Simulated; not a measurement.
**C₂HSi (doublet): PBE, BLYP, r2SCAN, B97M-V, PBE0, B3LYP, wB97M-V, B2PLYP over vertical spin and charge gaps, def2-QZVPP**

Aim: run C₂HSi (doublet) with these functionals over vertical spin and charge gaps, and hold them against the top wave-function level at the same points.

Program: an electronic-structure code, Gaussian basis. Level of theory: def2-QZVPP, all electrons in the functionals, frozen cores in the correlation of double hybrids and RPA. These are calculated values, not measurements.

To be run: PBE, BLYP, r2SCAN, B97M-V, PBE0, B3LYP, wB97M-V, B2PLYP, at charge 0, doublet; charge 0, quartet; charge 1, singlet; charge 1, triplet.

2 further runs of the same task are left out: 2 set aside as unsound or not needed.

## (1) The geometry

The geometry is a PBE0/def2-TZVP stationary point (not a proven minimum).

4 atoms, charge 0, spin multiplicity 2.

Atoms are counted from 1 here; the program's logs count them from 0.

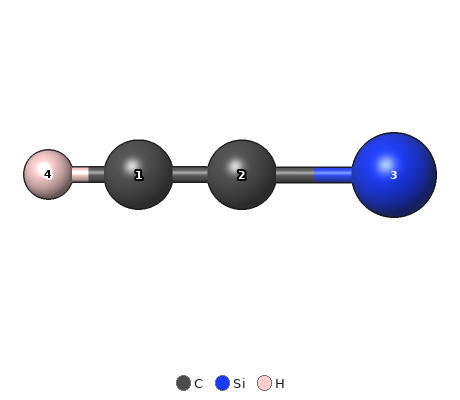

The geometry (carbon dark grey, silicon blue, hydrogen pink); atoms are numbered from 1 in the order of the file.

No dispersion term is added; B97M-V, wB97M-V hold VV10 nonlocal correlation. B3LYP takes the VWN-RPA correlation.

The geometry shown and the zero of energy belong to the point charge 0, doublet. The yardstick, UCCSD(T), and other wave-function levels (R restricted, U unrestricted, valence and pair active spaces) come from earlier runs.

## (2) PBE, charge 0, doublet

in.yaml reads:

```yaml
crystal:
  periodic: [false, false, false]
  atoms:
    - {symbol: C, position_ang: [0.000000, 0.000000, 0.794175]}
    - {symbol: C, position_ang: [0.000000, 0.000000, -0.427825]}
    - {symbol: Si, position_ang: [0.000000, 0.000000, -2.227125]}
    - {symbol: H, position_ang: [0.000000, 0.000000, 1.860775]}
basis:
  gaussian: {orbitals: "def2-QZVPP.json"}
magnetization: {spin_polarized: true, initial_magnetization: 1}
hamiltonian: {xc: {name: PBE}}
output: {orbitals: {seedname: orbitals}}
```

Launch:

```console
dft run in.yaml --threads 1 --pin off --events-out ev --progress --plain --max-ram 2393MiB
```

The program printed (excerpt; [...] marks lines left out):

```text
Functional definition: PBE
  name "PBE"
  cite "Perdew, Burke & Ernzerhof, Phys. Rev. Lett. 77, 3865 (1996) doi:10.1103/PhysRevLett.77.3865"
  parent pbe
[...]
753 factors; their error is unknown
[...]
mean field -9958.39757384 eV, -365.9643607943 hartree, gradient 8.2e-5 eV, S^2 0.757702; 1 other end points of the search recorded, 0 dependent functions left out
reference -9958.39761090 eV, -365.9643621562 hartree; 14, 13 occupied and 200, 201 virtual orbitals, 753 factors
Total energy: -9958.39761090 eV, -365.9643621562 hartree
```

It took 8.5 s on 1 thread of Arm Neoverse V1, shared host; peak memory 0.37 GiB.

From the report: ⟨S²⟩ of the determinant 0.758 (pure doublet: 0.75).

## (3) PBE, charge 0, quartet

Changes to in.yaml since step 2:

```diff
@@ -9,3 +9,3 @@
   gaussian: {orbitals: "def2-QZVPP.json"}
-magnetization: {spin_polarized: true, initial_magnetization: 1}
+magnetization: {spin_polarized: true, initial_magnetization: 3}
 hamiltonian: {xc: {name: PBE}}
```

Launched as before.

The program printed (excerpt; [...] marks lines left out):

```text
Functional definition: PBE
  name "PBE"
  cite "Perdew, Burke & Ernzerhof, Phys. Rev. Lett. 77, 3865 (1996) doi:10.1103/PhysRevLett.77.3865"
  parent pbe
[...]
753 factors; their error is unknown
[...]
mean field -9956.07902591 eV, -365.8791557295 hartree, gradient 2.8e-5 eV, S^2 3.757568; 3 other end points of the search recorded, 0 dependent functions left out
reference -9956.07906509 eV, -365.8791571691 hartree; 15, 12 occupied and 199, 202 virtual orbitals, 753 factors
Total energy: -9956.07906509 eV, -365.8791571691 hartree
```

Run time: 12 s. Hardware: 1 thread of Arm Neoverse V1, shared host; peak memory 0.39 GiB.

From the report: ⟨S²⟩ of the determinant 3.758 (pure quartet: 3.75).

From charge 0, doublet: +2.319 eV.

## (4) PBE, charge 1, singlet

Changes to in.yaml since step 3:

```diff
@@ -9,3 +9,4 @@
   gaussian: {orbitals: "def2-QZVPP.json"}
-magnetization: {spin_polarized: true, initial_magnetization: 3}
+total_charge: 1
+magnetization: {spin_polarized: true, initial_magnetization: 0}
 hamiltonian: {xc: {name: PBE}}
```

Same command.

The program printed (excerpt; [...] marks lines left out):

```text
Functional definition: PBE
  name "PBE"
  cite "Perdew, Burke & Ernzerhof, Phys. Rev. Lett. 77, 3865 (1996) doi:10.1103/PhysRevLett.77.3865"
  parent pbe
[...]
753 factors; their error is unknown
[...]
mean field -9951.06633639 eV, -365.6949427872 hartree, gradient 3.3e-5 eV, S^2 0.000000; 0 other end points of the search recorded, 0 dependent functions left out
reference -9951.06637396 eV, -365.6949441681 hartree; 13, 13 occupied and 201, 201 virtual orbitals, 753 factors
Total energy: -9951.06637396 eV, -365.6949441681 hartree
```

Run time: 5.5 s. Hardware: 1 thread of Arm Neoverse V1, shared host.

From the report: ⟨S²⟩ of the determinant 0.000 (pure singlet: 0.00).

From charge 0, doublet: +7.331 eV.

## (5) PBE, charge 1, triplet

Changes to in.yaml since step 4:

```diff
@@ -10,3 +10,3 @@
 total_charge: 1
-magnetization: {spin_polarized: true, initial_magnetization: 0}
+magnetization: {spin_polarized: true, initial_magnetization: 2}
 hamiltonian: {xc: {name: PBE}}
```

The command is unchanged.

The program printed (excerpt; [...] marks lines left out):

```text
Functional definition: PBE
  name "PBE"
  cite "Perdew, Burke & Ernzerhof, Phys. Rev. Lett. 77, 3865 (1996) doi:10.1103/PhysRevLett.77.3865"
  parent pbe
[...]
753 factors; their error is unknown
[...]
mean field -9948.10749567 eV, -365.5862073965 hartree, gradient 4.5e-6 eV, S^2 2.012962; 11 other end points of the search recorded, 0 dependent functions left out
reference -9948.10753890 eV, -365.5862089852 hartree; 14, 12 occupied and 200, 202 virtual orbitals, 753 factors
Total energy: -9948.10753890 eV, -365.5862089852 hartree
```

Run time: 34 s. Hardware: 1 thread of Arm Neoverse V1, shared host; peak memory 0.52 GiB.

From the report: ⟨S²⟩ of the determinant 2.013 (pure triplet: 2.00).

From charge 0, doublet: +10.290 eV.

## (6) BLYP, charge 0, doublet

Changes to in.yaml since step 5:

```diff
@@ -9,5 +9,3 @@
   gaussian: {orbitals: "def2-QZVPP.json"}
-total_charge: 1
-magnetization: {spin_polarized: true, initial_magnetization: 2}
-hamiltonian: {xc: {name: PBE}}
-output: {orbitals: {seedname: orbitals}}
+magnetization: {spin_polarized: true, initial_magnetization: 1}
+hamiltonian: {xc: {name: BLYP}}
```

Same command.

The program printed (excerpt; [...] marks lines left out):

```text
Functional definition: BLYP
  name "BLYP"
  cite "Becke, Phys. Rev. A 38, 3098 (1988) doi:10.1103/PhysRevA.38.3098"
  cite "Lee, Yang & Parr, Phys. Rev. B 37, 785 (1988) doi:10.1103/PhysRevB.37.785"
[...]
753 factors; their error is unknown
[...]
mean field -9964.78213513 eV, -366.1989890942 hartree, gradient 6.6e-5 eV, S^2 0.756079; 1 other end points of the search recorded, 0 dependent functions left out
reference -9964.78240989 eV, -366.1989991915 hartree; 14, 13 occupied and 200, 201 virtual orbitals, 753 factors
Total energy: -9964.78240989 eV, -366.1989991915 hartree
```

Run time: 9.5 s. Hardware: 1 thread of Arm Neoverse V1, shared host; peak memory 0.37 GiB.

From the report: ⟨S²⟩ of the determinant 0.756 (pure doublet: 0.75).

## (7) BLYP, charge 0, quartet

Changes to in.yaml since step 6:

```diff
@@ -9,3 +9,3 @@
   gaussian: {orbitals: "def2-QZVPP.json"}
-magnetization: {spin_polarized: true, initial_magnetization: 1}
+magnetization: {spin_polarized: true, initial_magnetization: 3}
 hamiltonian: {xc: {name: BLYP}}
```

Same command.

The program printed (excerpt; [...] marks lines left out):

```text
Functional definition: BLYP
  name "BLYP"
  cite "Becke, Phys. Rev. A 38, 3098 (1988) doi:10.1103/PhysRevA.38.3098"
  cite "Lee, Yang & Parr, Phys. Rev. B 37, 785 (1988) doi:10.1103/PhysRevB.37.785"
[...]
753 factors; their error is unknown
[...]
mean field -9962.15085405 eV, -366.1022912980 hartree, gradient 3.8e-5 eV, S^2 3.756486; 4 other end points of the search recorded, 0 dependent functions left out
reference -9962.15112840 eV, -366.1023013801 hartree; 15, 12 occupied and 199, 202 virtual orbitals, 753 factors
Total energy: -9962.15112840 eV, -366.1023013801 hartree
```

Wall time 17 s (1 thread of Arm Neoverse V1, shared host); peak memory 0.4 GiB.

From the report: ⟨S²⟩ of the determinant 3.756 (pure quartet: 3.75).

From charge 0, doublet: +2.631 eV.

## (8) BLYP, charge 1, singlet

Changes to in.yaml since step 7:

```diff
@@ -9,3 +9,4 @@
   gaussian: {orbitals: "def2-QZVPP.json"}
-magnetization: {spin_polarized: true, initial_magnetization: 3}
+total_charge: 1
+magnetization: {spin_polarized: true, initial_magnetization: 0}
 hamiltonian: {xc: {name: BLYP}}
```

Launched as before.

The program printed (excerpt; [...] marks lines left out):

```text
Functional definition: BLYP
  name "BLYP"
  cite "Becke, Phys. Rev. A 38, 3098 (1988) doi:10.1103/PhysRevA.38.3098"
  cite "Lee, Yang & Parr, Phys. Rev. B 37, 785 (1988) doi:10.1103/PhysRevB.37.785"
[...]
753 factors; their error is unknown
[...]
mean field -9957.67179006 eV, -365.9376887325 hartree, gradient 4.9e-5 eV, S^2 0.000000; 0 other end points of the search recorded, 0 dependent functions left out
reference -9957.67207151 eV, -365.9376990755 hartree; 13, 13 occupied and 201, 201 virtual orbitals, 753 factors
Total energy: -9957.67207151 eV, -365.9376990755 hartree
```

Run time: 6.5 s. Hardware: 1 thread of Arm Neoverse V1, shared host.

From the report: ⟨S²⟩ of the determinant 0.000 (pure singlet: 0.00).

From charge 0, doublet: +7.110 eV.

## (9) BLYP, charge 1, triplet

Changes to in.yaml since step 8:

```diff
@@ -10,3 +10,3 @@
 total_charge: 1
-magnetization: {spin_polarized: true, initial_magnetization: 0}
+magnetization: {spin_polarized: true, initial_magnetization: 2}
 hamiltonian: {xc: {name: BLYP}}
```

The command is unchanged.

The program printed (excerpt; [...] marks lines left out):

```text
Functional definition: BLYP
  name "BLYP"
  cite "Becke, Phys. Rev. A 38, 3098 (1988) doi:10.1103/PhysRevA.38.3098"
  cite "Lee, Yang & Parr, Phys. Rev. B 37, 785 (1988) doi:10.1103/PhysRevB.37.785"
[...]
753 factors; their error is unknown
[...]
mean field -9954.52092260 eV, -365.8218964888 hartree, gradient 7.5e-6 eV, S^2 2.005929; 14 other end points of the search recorded, 0 dependent functions left out
reference -9954.52121099 eV, -365.8219070872 hartree; 14, 12 occupied and 200, 202 virtual orbitals, 753 factors
Total energy: -9954.52121099 eV, -365.8219070872 hartree
```

Wall time 48 s (1 thread of Arm Neoverse V1, shared host); peak memory 0.51 GiB.

From the report: ⟨S²⟩ of the determinant 2.006 (pure triplet: 2.00).

From charge 0, doublet: +10.261 eV.

## (10) r2SCAN, charge 0, doublet

Changes to in.yaml since step 9:

```diff
@@ -9,4 +9,3 @@
   gaussian: {orbitals: "def2-QZVPP.json"}
-total_charge: 1
-magnetization: {spin_polarized: true, initial_magnetization: 2}
-hamiltonian: {xc: {name: BLYP}}
+magnetization: {spin_polarized: true, initial_magnetization: 1}
+hamiltonian: {xc: {name: r2SCAN}}
```

Same command.

The program printed (excerpt; [...] marks lines left out):

```text
Functional definition: r2SCAN
  name "r2SCAN"
  cite "Furness, Kaplan, Ning, Perdew & Sun, J. Phys. Chem. Lett. 11, 8208 (2020) doi:10.1021/acs.jpclett.0c02405"
  cite "Furness, Kaplan, Ning, Perdew & Sun, J. Phys. Chem. Lett. 11, 9248 (2020) doi:10.1021/acs.jpclett.0c03077"
  parent r2scan
[...]
753 factors; their error is unknown
[...]
mean field -9962.99148338 eV, -366.1331838560 hartree, gradient 5.2e-5 eV, S^2 0.769691; 4 other end points of the search recorded, 0 dependent functions left out
reference -9962.99149926 eV, -366.1331844394 hartree; 14, 13 occupied and 200, 201 virtual orbitals, 753 factors
Total energy: -9962.99149926 eV, -366.1331844394 hartree
```

Wall time 22 s (1 thread of Arm Neoverse V1, shared host); peak memory 0.41 GiB.

From the report: ⟨S²⟩ of the determinant 0.770 (pure doublet: 0.75).

## (11) r2SCAN, charge 0, quartet

Changes to in.yaml since step 10:

```diff
@@ -9,3 +9,3 @@
   gaussian: {orbitals: "def2-QZVPP.json"}
-magnetization: {spin_polarized: true, initial_magnetization: 1}
+magnetization: {spin_polarized: true, initial_magnetization: 3}
 hamiltonian: {xc: {name: r2SCAN}}
```

Same command.

The program printed (excerpt; [...] marks lines left out):

```text
Functional definition: r2SCAN
  name "r2SCAN"
  cite "Furness, Kaplan, Ning, Perdew & Sun, J. Phys. Chem. Lett. 11, 8208 (2020) doi:10.1021/acs.jpclett.0c02405"
  cite "Furness, Kaplan, Ning, Perdew & Sun, J. Phys. Chem. Lett. 11, 9248 (2020) doi:10.1021/acs.jpclett.0c03077"
  parent r2scan
[...]
753 factors; their error is unknown
[...]
mean field -9960.94377217 eV, -366.0579318571 hartree, gradient 5.0e-5 eV, S^2 3.773041; 0 other end points of the search recorded, 0 dependent functions left out
reference -9960.94378881 eV, -366.0579324685 hartree; 15, 12 occupied and 199, 202 virtual orbitals, 753 factors
Total energy: -9960.94378881 eV, -366.0579324685 hartree
```

Run time: 13 s. Hardware: 1 thread of Arm Neoverse V1, shared host; peak memory 0.28 GiB.

From the report: ⟨S²⟩ of the determinant 3.773 (pure quartet: 3.75).

From charge 0, doublet: +2.048 eV.

## (12) r2SCAN, charge 1, singlet

Changes to in.yaml since step 11:

```diff
@@ -9,3 +9,4 @@
   gaussian: {orbitals: "def2-QZVPP.json"}
-magnetization: {spin_polarized: true, initial_magnetization: 3}
+total_charge: 1
+magnetization: {spin_polarized: true, initial_magnetization: 0}
 hamiltonian: {xc: {name: r2SCAN}}
```

Same command.

The program printed (excerpt; [...] marks lines left out):

```text
Functional definition: r2SCAN
  name "r2SCAN"
  cite "Furness, Kaplan, Ning, Perdew & Sun, J. Phys. Chem. Lett. 11, 8208 (2020) doi:10.1021/acs.jpclett.0c02405"
  cite "Furness, Kaplan, Ning, Perdew & Sun, J. Phys. Chem. Lett. 11, 9248 (2020) doi:10.1021/acs.jpclett.0c03077"
  parent r2scan
[...]
753 factors; their error is unknown
[...]
mean field -9955.51037556 eV, -365.8582582145 hartree, gradient 6.5e-6 eV, S^2 0.000000; 1 other end points of the search recorded, 0 dependent functions left out
reference -9955.51039003 eV, -365.8582587465 hartree; 13, 13 occupied and 201, 201 virtual orbitals, 753 factors
Total energy: -9955.51039003 eV, -365.8582587465 hartree
```

Run time: 13 s. Hardware: 1 thread of Arm Neoverse V1, shared host; peak memory 0.28 GiB.

From the report: ⟨S²⟩ of the determinant 0.000 (pure singlet: 0.00).

From charge 0, doublet: +7.481 eV.

## (13) r2SCAN, charge 1, triplet

Changes to in.yaml since step 12:

```diff
@@ -10,3 +10,3 @@
 total_charge: 1
-magnetization: {spin_polarized: true, initial_magnetization: 0}
+magnetization: {spin_polarized: true, initial_magnetization: 2}
 hamiltonian: {xc: {name: r2SCAN}}
```

The command is unchanged.

The program printed (excerpt; [...] marks lines left out):

```text
Functional definition: r2SCAN
  name "r2SCAN"
  cite "Furness, Kaplan, Ning, Perdew & Sun, J. Phys. Chem. Lett. 11, 8208 (2020) doi:10.1021/acs.jpclett.0c02405"
  cite "Furness, Kaplan, Ning, Perdew & Sun, J. Phys. Chem. Lett. 11, 9248 (2020) doi:10.1021/acs.jpclett.0c03077"
  parent r2scan
[...]
753 factors; their error is unknown
[...]
mean field -9952.79720981 eV, -365.7585512122 hartree, gradient 4.8e-5 eV, S^2 2.023437; 14 other end points of the search recorded, 0 dependent functions left out
reference -9952.79722647 eV, -365.7585518244 hartree; 14, 12 occupied and 200, 202 virtual orbitals, 753 factors
Total energy: -9952.79722647 eV, -365.7585518244 hartree
```

Run time: 66 s. Hardware: 1 thread of Arm Neoverse V1, shared host; peak memory 0.53 GiB.

From the report: ⟨S²⟩ of the determinant 2.023 (pure triplet: 2.00).

From charge 0, doublet: +10.194 eV.

(Continued in part 2 of 3.)
